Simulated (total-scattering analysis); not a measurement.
# Fluorite-type ZrO₂ on heating

324 atoms of fluorite-type ZrO₂ were heated step by step at zero pressure. The method: classical molecular dynamics, Morse and Coulomb pair potential with partial charges (Pedone, Malavasi, Menziani, Cormack and Segre, J. Phys. Chem. B 110, 11780 (2006)). Each point is an average over 5.2 ps; the energy holds the mean potential energy and 3/2 kT of motion. The runs at 1950 and 4020 K are left out, neither a sound crystal nor a full liquid.

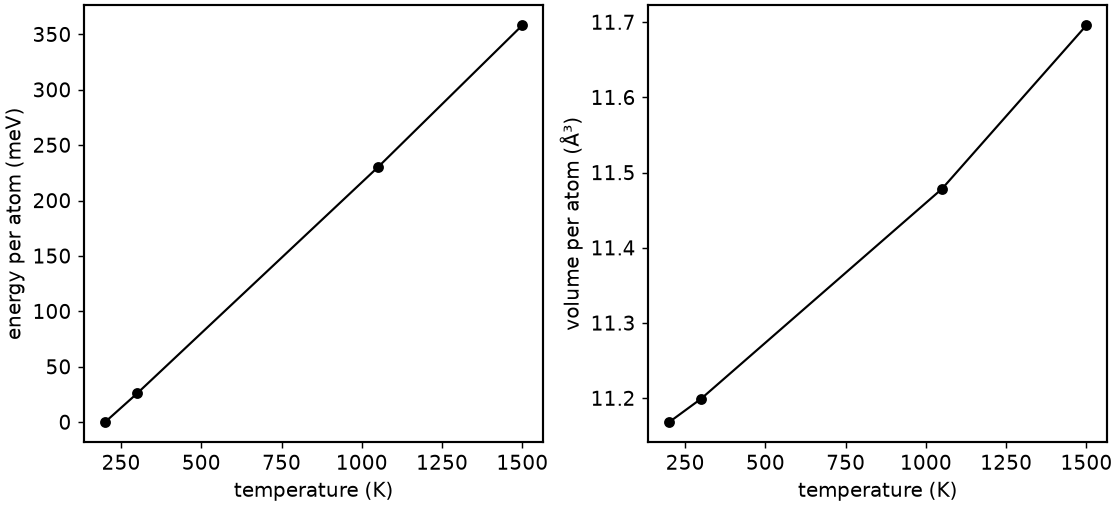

In the crystal the energy rises in a nearly straight line. Up to 1050 K its slope is 3.15 k per atom (k is Boltzmann's constant). Classical mechanics gives 3 k for atoms on harmonic springs, half in motion and half in the springs: the rule of Dulong and Petit. The small difference comes from forces that aren't quite harmonic. Quantum effects, which this run leaves out, would lower it at low temperature. The volume per atom grows with it. A straight line up to 1050 K means a linear expansion coefficient of 11 × 10⁻⁶ per K (a third of the relative slope of the volume). That is this potential's value, not a measured one. None of the runs shown melted in its few picoseconds. A small perfect crystal without a surface can be heated well beyond its melting point before it melts.

| T (K) | state | energy from the first point (meV/atom) | volume (Å³/atom) |
| --- | --- | --- | --- |
| 200 | crystal | 0.0 | 11.168 |
| 300 | crystal | 25.9 | 11.199 |
| 1050 | crystal | 230.1 | 11.478 |
| 1500 | crystal | 358.2 | 11.696 |

Values given without a source come from calculations.

The run (LAMMPS, dynamics of 58012 steps in all, ZrO2, 324 atoms) took 1.7 min on 1 thread of Intel Xeon Platinum 8488C (Sapphire Rapids), shared host.
